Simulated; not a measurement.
# Preparing CaZnSi2O6 (C2/c) as a host crystal, part 2 of 4

Aim: the runs on the perfect crystal CaZnSi2O6 (C2/c) that a defect calculation needs first.

Plane-wave PAW DFT, PBEsol; relaxation of the host's cell and atoms; PAW set soft_1 (the session's first sound run).

So far: The structure; Host cell relaxation.

**3. Dielectric tensors of the host**

The response to a uniform electric field gives the electronic dielectric tensor.

This step: plane-wave PAW DFPT, PBEsol; dielectric tensors, Born charges and zone-centre modes of the host; PAW set soft_1.

eps/input.yaml

```yaml
crystal:
  lattice:
    - [4.9118505836, -4.4640230355, 0.0099564922]
    - [4.9118505836, 4.4640230355, 0.0099564922]
    - [-1.4650273151, 0.0, 5.0520978506]
  atoms:
    - { symbol: Ca, position: [0.2989950433, 0.7010049567, 0.75] }
    - { symbol: Ca, position: [0.7010049567, 0.2989950433, 0.25] }
    - { symbol: Zn, position: [0.9056077211, 0.0943922789, 0.75] }
    - { symbol: Zn, position: [0.0943922789, 0.9056077211, 0.25] }
    - { symbol: Si, position: [0.1929925842, 0.379658229, 0.2302328868] }
    - { symbol: Si, position: [0.620341771, 0.8070074158, 0.2697671132] }
    - { symbol: Si, position: [0.8070074158, 0.620341771, 0.7697671132] }
    - { symbol: Si, position: [0.379658229, 0.1929925842, 0.7302328868] }
    - { symbol: O, position: [0.331884177, 0.3703575571, 0.9953746012] }
    - { symbol: O, position: [0.6296424429, 0.668115823, 0.5046253988] }
    - { symbol: O, position: [0.668115823, 0.6296424429, 0.0046253988] }
    - { symbol: O, position: [0.3703575571, 0.331884177, 0.4953746012] }
    - { symbol: O, position: [0.1098983974, 0.6113922776, 0.3252225003] }
    - { symbol: O, position: [0.3886077224, 0.8901016026, 0.1747774997] }
    - { symbol: O, position: [0.8901016026, 0.3886077224, 0.6747774997] }
    - { symbol: O, position: [0.6113922776, 0.1098983974, 0.8252225003] }
    - { symbol: O, position: [0.2049059436, 0.0258128526, 0.6437190575] }
    - { symbol: O, position: [0.9741871474, 0.7950940564, 0.8562809425] }
    - { symbol: O, position: [0.7950940564, 0.9741871474, 0.3562809425] }
    - { symbol: O, position: [0.0258128526, 0.2049059436, 0.1437190575] }
basis:
  ecutwfc: 420
hamiltonian:
  xc: pbesol
  pseudopotentials: { kind: paw, paw: { folder: soft_1 }, xc_functional: pbe }
kpoints:
  mp_grid: { grid: [4, 4, 5] }
scf:
  occupations: { method: fixed }
  max_iter: 100
phonons:
  method: dfpt
  dielectric: true
  rigid_motions: translations
```

Run with:

```console
> dft run input.yaml --threads 4 --pin off --max-ram 15073MiB --backend cpu --events-out ev --progress --plain --runs-dir out
```

Numbers of over 12 decimals in the logs are rounded to 6 here.

What it wrote:

```text
[...]
Crystal: 20 atoms, lattice volume = 221.681 Å³
Basis set: ecut = 420 eV, 4341 PW (Γ), exchange–correlation on 90×90×72 points (8 copies of the dense FFT grid, shifted against one another)
Bands: 86, of which v1, the nominal top of the filled ones, is band 66 counted from 1 (65 counted from 0)
Symmetry: 4 space group operations
k-points: 42 of 80 (irreducible under 1 space group operation, time reversal used)
[...]
SCF iter   1: F=—  HF=-19397.685828 eV  |F-HF|=—  |Δ(HF+E_count)|=         —  Δρ=1.03e-1  dr2=2.63e1  ethr=3.10e-3  ⟨swp⟩=7.0  Hψ=14228  notcnv=0  defer=652
[...]
SCF iter  15: F=-19388.577162 eV  HF=-19388.577162 eV  |F-HF|=2.91e-11  |Δ(HF+E_count)|=  1.64e-10  Δρ=1.48e-7  dr2=3.72e-11  ethr=1.00e-12  ⟨swp⟩=22.1  Hψ=31584  notcnv=0
SCF 1 converged in 15 iterations: F = -19388.577162 eV  dr2 = 3.72e-11
[...]
NSCF: frozen V_eff on 7 k-points
DFPT response loops at Γ: preconditioner auto → Resta (q_TF=auto, 2.502 Å⁻¹)  ε∞=3.8 (no band partly filled); β = 1.00, the filter's whole step (`scf.mixing.beta` (0.50) is not read by the response loops at its default; [...]
SCF converged after 15 iterations
Free energy (F): -19388.577162 eV
[...]
Internal energy: -19388.577162 eV  (E = F + TS)
E sigma→0 (E₀):  -19388.577162 eV
Fermi energy:    6.607420 eV
[...]
--- Band table (eV; the first three rows and the last of 42) ---
[...]
[... further k-points left out ...]
--- Phonons (Γ-DFPT): 18 representative perturbations + reference, on 42 of 80 k-points (Σ response iterations 80) ---
  k mesh reduced under 1 symmetry operation, with k and −k counted as one. Each operation leaves every solved perturbation unchanged. A smaller set is not considered because the run solves the response to a homogeneous field
  ASR residual: 7.340e-5 → 0.000e0 eV/Å²; symmetrization residual: 1.429e-5 eV/Å²
  ASR residual per site (eV/Å²): 2.39e-5 2.39e-5 3.88e-5 3.88e-5 3.25e-5 3.25e-5 3.25e-5 3.25e-5 5.69e-5 5.69e-5 5.69e-5 5.69e-5 3.43e-5 3.43e-5 3.43e-5 3.43e-5 7.34e-5 7.34e-5 7.34e-5 7.34e-5
  Γ frequencies (cm⁻¹): 0.00 0.00 0.00 103.67 116.81 121.43 131.02 141.25 144.50 150.57 156.25 161.54 175.78 203.09 207.78 209.67 211.20 226.16 243.78 256.64 260.60 272.98 287.60 289.00 296.76 301.08 314.31 326.52 331.95 348.92 359.07 363.92 380.85 393.66 [...]
  ε∞ (high-frequency dielectric tensor):
        3.280070    -0.000000     0.069679
       -0.000000     3.287251    -0.000000
        0.069679    -0.000000     3.343612
  ε⁰ (static dielectric tensor: ions relaxed, cell fixed):
       10.928404     0.000000    -0.818118
        0.000000     9.571849    -0.000000
       -0.818118    -0.000000     9.116251
  ε⁰ − ε∞ (ionic part):
        7.648335     0.000000    -0.887796
        0.000000     6.284598    -0.000000
       -0.887796    -0.000000     5.772639
  softest optical mode at Γ: 103.67 cm⁻¹; the repairs (sum rule, projections) moved no ω² at Γ by more than (4.01 cm⁻¹)²
  Born effective charges Z* (e; rows j = field, columns β = displacement):
    site 0:
         2.39384   -0.00000    0.16247
        -0.00000    2.44755   -0.00000
         0.15064   -0.00000    2.60917
    site 1:
         2.39384   -0.00000    0.16247
        -0.00000    2.44755   -0.00000
         0.15064   -0.00000    2.60917
    site 2:
         2.40751   -0.00000    0.05680
        -0.00000    2.43710   -0.00000
         0.01152   -0.00000    2.29557
    site 3:
         2.40751   -0.00000    0.05680
        -0.00000    2.43710   -0.00000
         0.01152   -0.00000    2.29557
    site 4:
         3.17144    0.26419    0.03712
        -0.03672    3.13218    0.16993
         0.08744    0.07581    3.40527
    site 5:
         3.17144   -0.26419    0.03712
         0.03672    3.13218   -0.16993
         0.08744   -0.07581    3.40527
    site 6:
         3.17144    0.26419    0.03712
        -0.03672    3.13218    0.16993
         0.08744    0.07581    3.40527
    site 7:
         3.17144   -0.26419    0.03712
         0.03672    3.13218   -0.16993
         0.08744   -0.07581    3.40527
    site 8:
        -1.58300    0.22284    0.27983
         0.17591   -1.83026   -0.60450
         0.25541   -0.67385   -2.35458
    site 9:
        -1.58300   -0.22284    0.27983
        -0.17591   -1.83026    0.60450
         0.25541    0.67385   -2.35458
    site 10:
        -1.58300    0.22284    0.27983
[...]
site 11:
[...]
site 12:
[...]
site 13:
[...]
site 14:
[...]
site 15:
[...]
site 16:
[...]
site 17:
[...]
site 18:
[...]
site 19:
[...]
Z* charge neutrality: 4.389e-6 e pre-enforcement
  k-mesh period / interband length: 26.3 Å / 1.27 Å = 20.69 at k = (0.0000, 0.0000, 0.0000), direct gap 4.238 eV — 14 or more, which is no proof of convergence
  optical modes at Γ without the LO–TO term, one row a degenerate level:
      ω (cm⁻¹)  modes    IR ((D/Å)²/amu)
[...]
optical modes at Γ + LO–TO along q̂ = [1.0000, 0.0000, 0.0000]:
      ω (cm⁻¹)  modes    IR ((D/Å)²/amu)
[...]
optical modes at Γ + LO–TO along q̂ = [0.0000, 1.0000, 0.0000]:
      ω (cm⁻¹)  modes    IR ((D/Å)²/amu)
[...]
optical modes at Γ + LO–TO along q̂ = [0.0000, 0.0000, 1.0000]:
      ω (cm⁻¹)  modes    IR ((D/Å)²/amu)
[...]
843.58      1             0.0000
        868.64      1            13.6146
        870.58      1             0.0000
        916.62      1            68.7513
        934.95      1            19.9095
        936.05      1            30.3004
        945.15      1             0.0000
        983.32      1             0.0000
        994.81      1             0.0000
       1003.36      1             0.0000
       1024.03      1            27.6177
       1040.32      1            62.5626
```

Wall time 14 min (4 threads of Arm Neoverse V2, shared host); peak memory 3.5 GiB; 54 min of CPU time.

Electronic dielectric tensor:

```
3.28 0.00 0.07
0.00 3.29 0.00
0.07 0.00 3.34
```

Static dielectric tensor:

```
10.93  0.00 -0.82
 0.00  9.57  0.00
-0.82  0.00  9.12
```

The principal values of the electronic dielectric tensor are 3.24, 3.29 and 3.39. The principal values of the static dielectric tensor are 8.80, 9.57 and 11.24.

**4. Primitive cell on a dense mesh**

A dense mesh gives the host's converged energy, against which the supercell's sampling is tested.

This step: plane-wave PAW DFT, PBEsol; single point of the host's primitive cell on a dense mesh; PAW set soft_1.

dense/input.yaml, as its differences from eps/input.yaml of step 3:

```diff
@@ -28,2 +28,3 @@
   ecutwfc: 420
+  xc_grid: 2
 hamiltonian:
@@ -32,9 +33,5 @@
 kpoints:
-  mp_grid: { grid: [4, 4, 5] }
+  mp_grid: { grid: [4, 4, 6] }
 scf:
-  occupations: { method: fixed }
-  max_iter: 100
-phonons:
-  method: dfpt
-  dielectric: true
-  rigid_motions: translations
+  occupations: { method: fermi_dirac, width: 0.01 }
+  max_iter: 80
```

What it wrote:

```text
[...]
Crystal: 20 atoms, lattice volume = 221.681 Å³
Basis set: ecut = 420 eV, 4341 PW (Γ), exchange–correlation on 90×90×72 points (8 copies of the dense FFT grid, shifted against one another)
Bands: 86, of which v1, the nominal top of the filled ones, is band 66 counted from 1 (65 counted from 0)
Symmetry: 4 space group operations
[...]
k-points: 34 of 96
[...]
SCF iter   1: F=—  HF=-19397.685451 eV  |F-HF|=—  |Δ(HF+E_count)|=         —  Δρ=1.03e-1  dr2=2.66e1  ethr=3.10e-3  ⟨swp⟩=8.7  Hψ=15058  notcnv=0  defer=209
[...]
SCF iter  12: F=-19388.577341 eV  HF=-19388.577341 eV  |F-HF|=3.23e-8  |Δ(HF+E_count)|=   6.90e-8  Δρ=6.55e-6  dr2=4.41e-8  ethr=1.68e-10  ⟨swp⟩=11.7  Hψ=9311  notcnv=0
SCF 1 converged in 12 iterations: F = -19388.577341 eV  dr2 = 4.41e-8
[...]
SCF converged after 12 iterations
Free energy (F): -19388.577341 eV
[...]
Internal energy: -19388.577341 eV  (E = F + TS)
E sigma→0 (E₀):  -19388.577341 eV
Fermi energy:    8.690009 eV
[...]
```

Wall time 13 s (4 threads); peak memory 0.99 GiB; 50 s of CPU time.

**5. Self-consistent run**

This step: plane-wave PAW DFT, PBEsol; single point of the defect-free supercell, a test of its k-points; PAW set soft_1.

System of this step: CaZnSi2O6 (C2/c). It takes space group C2/c (No. 15, monoclinic). Conventional cell: a = 9.824 Å, b = 8.928 Å, c = 5.260 Å, α = 90.00°, β = 106.06°, γ = 90.00°. Nearest to Ca lie 8 O at 2.32 to 2.74 Å. Nearest to Zn lie 6 O at 2.06 to 2.16 Å. Si has 4 O at 1.60 to 1.69 Å nearest. Nearest to O lie 2 Si at 1.67 to 1.69 Å and 2 Ca at 2.59 to 2.74 Å. Nearest to O lie 1 Si at 1.60 Å and 1 Zn at 2.06 Å and 1 Ca at 2.32 Å. Nearest to O lie 1 Si at 1.61 Å and 2 Zn at 2.07 to 2.16 Å and 1 Ca at 2.33 Å. Farther neighbours and most contacts between anions are not listed.

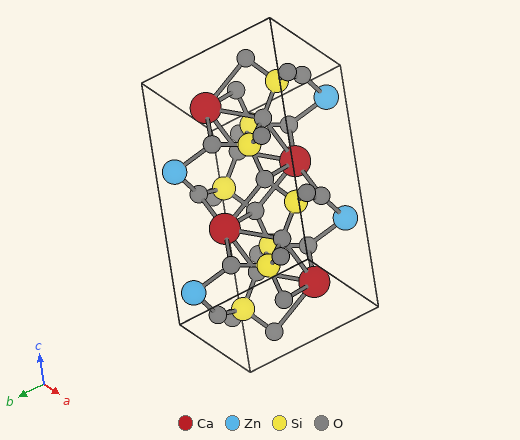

The cell of this step (calcium red, zinc blue, silicon yellow, oxygen grey). Some periodic images of atoms are drawn too.

pristine.sampling/input.yaml

```yaml
crystal:
  lattice:
    - [4.9118505836, -4.4640230355, 0.0099564922]
    - [4.9118505836, 4.4640230355, 0.0099564922]
    - [-2.9300546302, 0.0, 10.1041957012]
  atoms:
    - { symbol: Ca, position: [0.2989950433, 0.7010049567, 0.375] }
    - { symbol: Ca, position: [0.7010049567, 0.2989950433, 0.125] }
    - { symbol: Zn, position: [0.9056077211, 0.0943922789, 0.375] }
    - { symbol: Zn, position: [0.0943922789, 0.9056077211, 0.125] }
    - { symbol: Si, position: [0.1929925842, 0.379658229, 0.1151164434] }
    - { symbol: Si, position: [0.620341771, 0.8070074158, 0.1348835566] }
    - { symbol: Si, position: [0.8070074158, 0.620341771, 0.3848835566] }
    - { symbol: Si, position: [0.379658229, 0.1929925842, 0.3651164434] }
    - { symbol: O, position: [0.331884177, 0.3703575571, 0.4976873006] }
    - { symbol: O, position: [0.6296424429, 0.668115823, 0.2523126994] }
    - { symbol: O, position: [0.668115823, 0.6296424429, 0.0023126994] }
    - { symbol: O, position: [0.3703575571, 0.331884177, 0.2476873006] }
    - { symbol: O, position: [0.1098983974, 0.6113922776, 0.1626112502] }
    - { symbol: O, position: [0.3886077224, 0.8901016026, 0.0873887498] }
    - { symbol: O, position: [0.8901016026, 0.3886077224, 0.3373887498] }
    - { symbol: O, position: [0.6113922776, 0.1098983974, 0.4126112502] }
    - { symbol: O, position: [0.2049059436, 0.0258128526, 0.3218595288] }
    - { symbol: O, position: [0.9741871474, 0.7950940564, 0.4281404712] }
    - { symbol: O, position: [0.7950940564, 0.9741871474, 0.1781404712] }
    - { symbol: O, position: [0.0258128526, 0.2049059436, 0.0718595288] }
    - { symbol: Ca, position: [0.2989950433, 0.7010049567, 0.875] }
    - { symbol: Ca, position: [0.7010049567, 0.2989950433, 0.625] }
    - { symbol: Zn, position: [0.9056077211, 0.0943922789, 0.875] }
    - { symbol: Zn, position: [0.0943922789, 0.9056077211, 0.625] }
    - { symbol: Si, position: [0.1929925842, 0.379658229, 0.6151164434] }
    - { symbol: Si, position: [0.620341771, 0.8070074158, 0.6348835566] }
    - { symbol: Si, position: [0.8070074158, 0.620341771, 0.8848835566] }
    - { symbol: Si, position: [0.379658229, 0.1929925842, 0.8651164434] }
    - { symbol: O, position: [0.331884177, 0.3703575571, 0.9976873006] }
    - { symbol: O, position: [0.6296424429, 0.668115823, 0.7523126994] }
    - { symbol: O, position: [0.668115823, 0.6296424429, 0.5023126994] }
    - { symbol: O, position: [0.3703575571, 0.331884177, 0.7476873006] }
    - { symbol: O, position: [0.1098983974, 0.6113922776, 0.6626112502] }
    - { symbol: O, position: [0.3886077224, 0.8901016026, 0.5873887498] }
    - { symbol: O, position: [0.8901016026, 0.3886077224, 0.8373887498] }
    - { symbol: O, position: [0.6113922776, 0.1098983974, 0.9126112502] }
    - { symbol: O, position: [0.2049059436, 0.0258128526, 0.8218595288] }
    - { symbol: O, position: [0.9741871474, 0.7950940564, 0.9281404712] }
    - { symbol: O, position: [0.7950940564, 0.9741871474, 0.6781404712] }
    - { symbol: O, position: [0.0258128526, 0.2049059436, 0.5718595288] }
basis:
  ecutwfc: 420
  xc_grid: 2
hamiltonian:
  xc: pbesol
  pseudopotentials: { kind: paw, paw: { folder: soft_1 }, xc_functional: pbe }
kpoints:
  mp_grid: { grid: [1, 1, 1], shift: [0.25, 0.25, 0.25] }
scf:
  occupations: { method: fermi_dirac, width: 0.01 }
  max_iter: 80
```

What it wrote:

```text
[...]
Crystal: 40 atoms, lattice volume = 443.362 Å³
Basis set: ecut = 420 eV, 8653 PW (Γ), exchange–correlation on 90×90×144 points (8 copies of the dense FFT grid, shifted against one another)
Bands: 172, of which v1, the nominal top of the filled ones, is band 132 counted from 1 (131 counted from 0)
Symmetry: 8 space group operations
[...]
k-points: 1
[...]
SCF iter   1: F=—  HF=-38795.300805 eV  |F-HF|=—  |Δ(HF+E_count)|=         —  Δρ=1.03e-1  dr2=5.28e1  ethr=3.10e-3  ⟨swp⟩=8.0  Hψ=861  notcnv=0  defer=15
[...]
SCF iter  12: F=-38777.089487 eV  HF=-38777.089487 eV  |F-HF|=4.95e-8  |Δ(HF+E_count)|=   1.53e-7  Δρ=6.32e-6  dr2=8.04e-8  ethr=1.68e-10  ⟨swp⟩=1.0  Hψ=394  notcnv=0
SCF 1 converged in 12 iterations: F = -38777.089487 eV  dr2 = 8.04e-8
[...]
SCF converged after 12 iterations
Free energy (F): -38777.089487 eV
[...]
Internal energy: -38777.089487 eV  (E = F + TS)
E sigma→0 (E₀):  -38777.089487 eV
Fermi energy:    9.202854 eV
[...]
```

Wall time 2.4 s (4 threads); peak memory 0.7 GiB; 8.5 s of CPU time.

Numbers from this step:

| Property | Result |
| --- | --- |
| energy over dense mesh | 0.001630 eV/atom |

(Part 2 of 4 ends here.)

[Logs are printed without paths, hosts, clocks, repeated set-up lines and the standing remarks that a program may print on its own settings, such as how far it seeks lower states.]

[Hosts, paths, dates, database ids (printed as entryN), source tags and the programs' standing remarks are cut or masked in the printed files.]

[Runs of the host that timed out are not shown.]

[For some hosts the program warned that the k-mesh of the response run may be too coarse for force constants and the static dielectric constant; such warnings are not always shown.]
